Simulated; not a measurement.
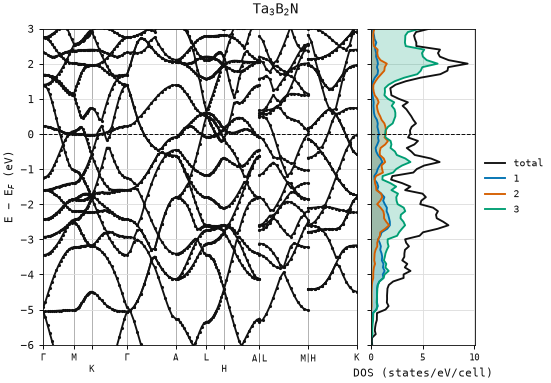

Band structure and density of states. Energies are counted from the Fermi level. The partial curves are projected on Löwdin-orthogonalised atomic shells.

System: Ta₃B₂N, space group P6/mmm, 6 atoms in the cell; a = 5.74 Å, b = 5.74 Å, c = 3.14 Å, α = 90.00°, β = 90.00°, γ = 120.00°.

DFT PBE, scalar-relativistic, plane waves, PAW, no spin polarisation, 12×12×12 k mesh, 420 eV cutoff.

The numbered curves are projections. Which is which? The candidates: B 2p, N 2p, Ta 5d.

Answer. 1 is B 2p; 2 is N 2p; 3 is Ta 5d.

Metal, semiconductor or insulator?

Answer. A metal: 2 bands cross the Fermi level along this path.

The structure is an invented one, so it need not be a known or stable phase. Spin-orbit coupling is left out, which matters for Ta.

The PBE single point behind this (6 atoms in its input) needed 1.8 min on one thread of AMD EPYC 7R43 (Zen 3), with a peak memory of 0.79 GiB. The host was shared with other jobs. The program was a development build.
